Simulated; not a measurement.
# SiH+ (triplet): a spread of methods, bases and active spaces

Aim: run SiH+ (triplet) at one geometry under a spread of methods, basis sets, frozen cores, active spaces and options, and see what each costs and gives.

Computed with an electronic-structure code, Gaussian basis. Level: the settings change from run to run.

### Step 1. The geometry

The geometry is a PBE0/def2-TZVP stationary point (not a proven minimum) of the parent state, kept for this charge and spin.

2 atoms, charge 1, spin multiplicity 3.

Atoms are counted from 1 here; the program's logs count them from 0.

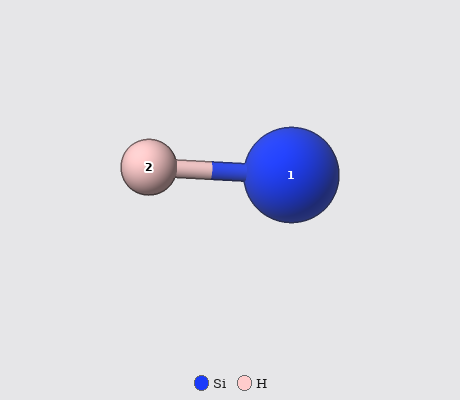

The structure; silicon blue, hydrogen pink; atoms are numbered from 1 in the order of the file.

### Step 2. CCSDT on ROHF/6-31G*

The input, in.yaml:

```yaml
crystal:
  periodic: [false, false, false]
  atoms:
    - {symbol: Si, position_ang: [0.000000, 0.000000, 0.000000]}
    - {symbol: H, position_ang: [0.000000, 0.000000, 1.531705]}
basis:
  gaussian: {orbitals: "6-31G*"}
total_charge: 1
magnetization: {spin_polarized: false, initial_magnetization: 2}
correlation: {method: ccsdt, electrons: valence}
output: {forces: true}
```

On the command line:

```
$ dft run in.yaml --threads 1 --pin off --events-out ev --progress --plain --max-ram 2393MiB
```

The log of the run, shortened:

```text
Functional definition: HF
  name "HF"
  cite "Fock, Z. Phys. 61, 126 (1930) doi:10.1007/BF01340294"
  parent pbe
[...]
317 factors; integrals over basis functions are off by at most 3.5e-8 eV
[...]
mean field -7866.13699570 eV, -289.0752027329 hartree, gradient 2.6e-6 eV, S^2 2.000000; 2 other end points of the search recorded, 0 dependent functions left out
5 core orbitals not correlated: weight in the atoms' cores, before any rotation towards them, 1.000 or more for the frozen orbitals, at most 0.000 for the correlated occupied ones
reference -7866.13699570 eV, -289.0752027329 hartree; 3, 1 occupied and 13, 15 virtual orbitals, 317 factors
second order -0.94589979 eV of doubles, -0.04820090 eV of singles
cycle   1  -1.25873925 eV  change   -2.6e-1 eV  update   5.4e-2
[...]
cycle  12  -1.49496466 eV  change    2.3e-8 eV  update   1.9e-7
[...]
Total energy: -7867.63196036 eV, -289.1301416709 hartree
Atom 0 at     0.000000     0.000000     0.000000 Å, force     0.000000    -0.000000    -0.226993 eV/Å
Atom 1 at     0.000000     0.000000     1.531705 Å, force    -0.000000     0.000000     0.226993 eV/Å
Dipole moment:    -0.000000     0.000000     0.046587 e Å
```

Wall time 1.3 s (1 thread of Intel Xeon Platinum 8259CL at 2.50GHz, shared host).

From the report: correlation -1.4950 eV; T1 0.046; largest double amplitude 0.10.

### Step 3. MP2 on ROHF/cc-pVTZ

The input, in.yaml:

```yaml
crystal:
  periodic: [false, false, false]
  atoms:
    - {symbol: Si, position_ang: [0.000000, 0.000000, 0.000000]}
    - {symbol: H, position_ang: [0.000000, 0.000000, 1.531705]}
basis:
  gaussian: {orbitals: cc-pVTZ}
total_charge: 1
magnetization: {spin_polarized: false, initial_magnetization: 2}
correlation: {method: mp2, electrons: outside_noble_gas}
scf: {lower_state_search: off}
```

The command is unchanged.

The log of the run, shortened:

```text
Functional definition: HF
  name "HF"
  cite "Fock, Z. Phys. 61, 126 (1930) doi:10.1007/BF01340294"
  parent pbe
[...]
280 factors; integrals over basis functions are off by at most 7.7e-4 eV
[...]
mean field -7866.87657436 eV, -289.1023817472 hartree, gradient 1.2e-6 eV, S^2 2.000000; 0 other end points of the search recorded, 0 dependent functions left out
5 core orbitals not correlated: weight in the atoms' cores, before any rotation towards them, 1.000 or more for the frozen orbitals, at most 0.000 for the correlated occupied ones
reference -7866.87657436 eV, -289.1023817472 hartree; 3, 1 occupied and 40, 42 virtual orbitals, 280 factors
second order -1.37454792 eV of doubles, -0.05479350 eV of singles
Total energy: -7868.30591578 eV, -289.1549090756 hartree
Checks for a lower state left out: stability, starts, cluster_reference, orbital_swaps, neighbouring_geometries, increment
```

It took 0.21 s on 1 thread of Intel Xeon Platinum 8259CL at 2.50GHz, shared host.

### Step 4. MP2 on ROHF/cc-pVDZ

The input, in.yaml:

```yaml
crystal:
  periodic: [false, false, false]
  atoms:
    - {symbol: Si, position_ang: [0.000000, 0.000000, 0.000000]}
    - {symbol: H, position_ang: [0.000000, 0.000000, 1.531705]}
basis:
  gaussian: {orbitals: cc-pVDZ}
total_charge: 1
magnetization: {spin_polarized: false, initial_magnetization: 2}
correlation: {method: mp2, electrons: all}
```

Same command.

The log of the run:

```text
Functional definition: HF
  name "HF"
  cite "Fock, Z. Phys. 61, 126 (1930) doi:10.1007/BF01340294"
  parent pbe
  exchange = exact_x
  correlation = 0
229 factors; integrals over basis functions are off by at most 1.4e-3 eV
mean field evaluation 1: about -7866.2306 eV, gradient 4.9e0 eV
mean field evaluation 2: about -7866.2320 eV, gradient 4.9e0 eV
mean field evaluation 4: about -7866.5958 eV, gradient 9.4e-1 eV
mean field evaluation 8: about -7866.6351 eV, gradient 9.4e-4 eV
mean field evaluation 16: about -7866.6351 eV, gradient 9.3e-4 eV
mean field -7866.63508215 eV, -289.0935070721 hartree, gradient 1.9e-6 eV, S^2 2.000000; 2 other end points of the search recorded, 0 dependent functions left out
mean field evaluation 32: about -7866.7482 eV, gradient 1.4e-4 eV
reference -7866.63508215 eV, -289.0935070721 hartree; 8, 6 occupied and 15, 17 virtual orbitals, 229 factors
second order -1.27658807 eV of doubles, -0.05423380 eV of singles
Total energy: -7867.96590402 eV, -289.1424138741 hartree
```

Wall time 0.21 s (1 thread of Intel Xeon Platinum 8259CL at 2.50GHz, shared host).

### Step 5. MRCISD+Q(4,6)/def2-SVP

The input, in.yaml:

```yaml
crystal:
  periodic: [false, false, false]
  atoms:
    - {symbol: Si, position_ang: [0.000000, 0.000000, 0.000000]}
    - {symbol: H, position_ang: [0.000000, 0.000000, 1.531705]}
basis:
  gaussian: {orbitals: def2-SVP}
total_charge: 1
magnetization: {spin_polarized: false, initial_magnetization: 2}
correlation: {method: fic_mrcisd_q, electrons: valence, active_space: {window: {electrons: 4, orbitals: 6}, states: [{multiplicity: 3, weights: [0.5, 0.5]}], root: 0}}
```

Launched as before.

The log of the run, shortened:

```text
Functional definition: HF
  name "HF"
  cite "Fock, Z. Phys. 61, 126 (1930) doi:10.1007/BF01340294"
  parent pbe
[...]
327 factors; integrals over basis functions are off by at most 1.1e-7 eV
[...]
mean field -7864.04237820 eV, -288.9982269596 hartree, gradient 1.1e-6 eV, S^2 2.000000; 2 other end points of the search recorded, 0 dependent functions left out
reference -7864.04237820 eV, -288.9982269596 hartree; 8, 6 occupied and 15, 17 virtual orbitals, 327 factors
state -7864.91545000 eV, -289.0303117563 hartree
state -7864.83230602 eV, -289.0272562713 hartree
contracted CI cycle   1: correlation 0.00000000 eV, 0.0000000000 hartree, residual 6.04e0 eV
contracted CI cycle   2: correlation -0.79011876 eV, -0.0290363289 hartree, residual 1.31e0 eV
contracted CI cycle   3: correlation -0.81994983 eV, -0.0301326005 hartree, residual 2.47e-1 eV
[...]
contracted CI cycle   7: correlation -0.82102199 eV, -0.0301720017 hartree, residual 5.81e-4 eV
state -7864.91545000 eV, -289.0303117563 hartree; corrected -7865.75427681 eV, -289.0611380729 hartree
contracted CI cycle   1: correlation 0.00000000 eV, 0.0000000000 hartree, residual 6.17e0 eV
contracted CI cycle   2: correlation -0.85988726 eV, -0.0316002739 hartree, residual 1.35e0 eV
contracted CI cycle   3: correlation -0.89448445 eV, -0.0328716971 hartree, residual 2.65e-1 eV
contracted CI cycle   4: correlation -0.89577134 eV, -0.0329189897 hartree, residual 6.55e-2 eV
contracted CI cycle   5: correlation -0.89584455 eV, -0.0329216799 hartree, residual 1.55e-2 eV
contracted CI cycle   6: correlation -0.89584907 eV, -0.0329218461 hartree, residual 3.33e-3 eV
contracted CI cycle   7: correlation -0.89584927 eV, -0.0329218535 hartree, residual 6.97e-4 eV
state -7864.83230602 eV, -289.0272562713 hartree; corrected -7865.75036173 eV, -289.0609941963 hartree
Total energy: -7865.75427681 eV, -289.0611380729 hartree
```

Wall time 1.4 s (1 thread of Intel Xeon Platinum 8259CL at 2.50GHz, shared host).

From the report: 108 determinants; active occupations (of the averaged states) 1.95, 1.00, 0.51, 0.51, 0.03, 0.01.

### Step 6. BCCD on ROHF/aug-cc-pVDZ

The input, in.yaml:

```yaml
crystal:
  periodic: [false, false, false]
  atoms:
    - {symbol: Si, position_ang: [0.000000, 0.000000, 0.000000]}
    - {symbol: H, position_ang: [0.000000, 0.000000, 1.531705]}
basis:
  gaussian: {orbitals: aug-cc-pVDZ}
total_charge: 1
magnetization: {spin_polarized: false, initial_magnetization: 2}
correlation: {method: bccd, electrons: valence}
output: {forces: true}
```

Launched as before.

The log of the run, shortened:

```text
Functional definition: HF
  name "HF"
  cite "Fock, Z. Phys. 61, 126 (1930) doi:10.1007/BF01340294"
  parent pbe
[...]
363 factors; integrals over basis functions are off by at most 1.1e-3 eV
[...]
mean field -7866.66250521 eV, -289.0945148512 hartree, gradient 1.3e-6 eV, S^2 2.000000; 2 other end points of the search recorded, 0 dependent functions left out
5 core orbitals not correlated: weight in the atoms' cores, before any rotation towards them, 1.000 or more for the frozen orbitals, at most 0.000 for the correlated occupied ones
reference -7866.66250521 eV, -289.0945148512 hartree; 3, 1 occupied and 28, 30 virtual orbitals, 363 factors
second order -1.15352226 eV of doubles, -0.05322705 eV of singles
cycle   1  -1.52983517 eV  change   -3.2e-1 eV  update   5.5e-2
[...]
cycle  11  -1.71422032 eV  change   -8.0e-7 eV  update   8.0e-7
[...]
Total energy: -7868.37672553 eV, -289.1575112859 hartree
Atom 0 at     0.000000     0.000000     0.000000 Å, force     0.000000     0.000000    -0.336801 eV/Å
Atom 1 at     0.000000     0.000000     1.531705 Å, force    -0.000000    -0.000000     0.336801 eV/Å
Dipole moment:     0.000000    -0.000000     0.037336 e Å
```

Wall time 1.6 s (1 thread of Intel Xeon Platinum 8259CL at 2.50GHz, shared host).

From the report: correlation -1.7142 eV; largest double amplitude 0.07.

### Step 7. CASSCF(2,6)/cc-pVDZ

The input, in.yaml:

```yaml
crystal:
  periodic: [false, false, false]
  atoms:
    - {symbol: Si, position_ang: [0.000000, 0.000000, 0.000000]}
    - {symbol: H, position_ang: [0.000000, 0.000000, 1.531705]}
basis:
  gaussian: {orbitals: cc-pVDZ}
total_charge: 1
magnetization: {spin_polarized: false, initial_magnetization: 2}
correlation: {active_space: {window: {electrons: 2, orbitals: 6}}}
accuracy: high
output: {forces: true}
```

Same command.

The log of the run, shortened:

```text
Functional definition: HF
  name "HF"
  cite "Fock, Z. Phys. 61, 126 (1930) doi:10.1007/BF01340294"
  parent pbe
[...]
413 factors; integrals over basis functions are off by at most 3.5e-9 eV
[...]
mean field -7866.63509774 eV, -289.0935076452 hartree, gradient 4.7e-8 eV, S^2 2.000000; 2 other end points of the search recorded, 0 dependent functions left out
reference -7866.63509774 eV, -289.0935076452 hartree; 8, 6 occupied and 15, 17 virtual orbitals, 413 factors
state -7866.77580206 eV, -289.0986784337 hartree
[...]
Total energy: -7866.77580206 eV, -289.0986784337 hartree
Atom 0 at     0.000000     0.000000     0.000000 Å, force    -0.000000    -0.000000     0.603582 eV/Å
Atom 1 at     0.000000     0.000000     1.531705 Å, force     0.000000     0.000000    -0.603582 eV/Å
Dipole moment:     0.000000     0.000000    -0.019840 e Å
```

Run time: 0.75 s. Hardware: 1 thread of Intel Xeon Platinum 8259CL at 2.50GHz, shared host.

From the report: 36 determinants; active occupations 0.99, 0.99, 0.00, 0.00, 0.00, 0.00.

### Step 8. All runs side by side

Where basis and cores are those of an earlier FCI/cc-pVTZ run (-7868.8670 eV), and the state is the same kind, the miss against it is given.

```csv
level,correlated,functions,energy (eV),from FCI (meV),time
CCSDT on ROHF/6-31G*,valence,21,-7867.6320,,1.3 s
MP2 on ROHF/cc-pVTZ,outside noble gas,48,-7868.3059,561.1,0.21 s
MP2 on ROHF/cc-pVDZ,all,23,-7867.9659,,0.21 s
"MRCISD+Q(4,6)/def2-SVP (lowest root of an average)",valence,23,-7865.7543,,1.4 s
BCCD on ROHF/aug-cc-pVDZ,valence,36,-7868.3767,,1.6 s
"CASSCF(2,6)/cc-pVDZ",,23,-7866.7758,,0.75 s
```

### Step 9. Outcome

| quantity | value |
| --- | --- |
| runs | 6 |
| quickest | MP2 on ROHF/cc-pVTZ, 0.21 s |
| slowest | BCCD on ROHF/aug-cc-pVDZ, 1.6 s |

In words: Total energies in different bases, with other cores or another treatment of relativity can't be set against each other. BCCD on ROHF/aug-cc-pVDZ took 8 times as long as MP2 on ROHF/cc-pVTZ; the jobs differ in more than the method.
